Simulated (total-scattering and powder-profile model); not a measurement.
# When intensities mislead: texture in Li₄B₂O₅

Li₄B₂O₅, triclinic, space group P1̄ (No. 2), with a = 4.879 Å, b = 7.021 Å, c = 7.065 Å, α = 60.5°, β = 70.2° and γ = 75.0° (computed by DFT). The lines were simulated for X-rays of 0.8266 Å, once for crystallites that point in all directions alike and once for a sample with a preferred orientation. Lines that stand closer than their width are drawn as one, and each pattern is scaled to its own strongest.

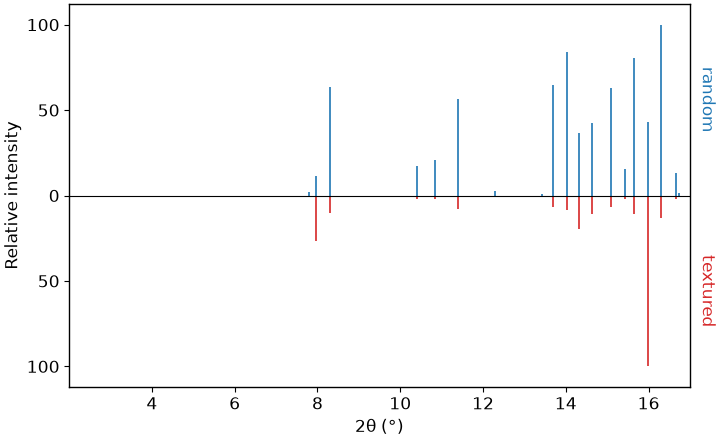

The clearest sign is the peak at 16.3°, (122): 100 % of the strongest in the random powder, 13 % in the textured one. The texture follows the March–Dollase function with parameter 0.5, under 1: crystallites lie mostly with (001) planes parallel to the sample's surface, as plates do, and reflections of planes near to them gain. The structure is taken as given: this run doesn't tell whether it is the form that the compound takes at room conditions.

Measured cost of a run of the study that this comes from (pymatgen, X-ray powder pattern, Li4B2O5): 1.2 s on 1 thread of Arm Neoverse V2, shared host.
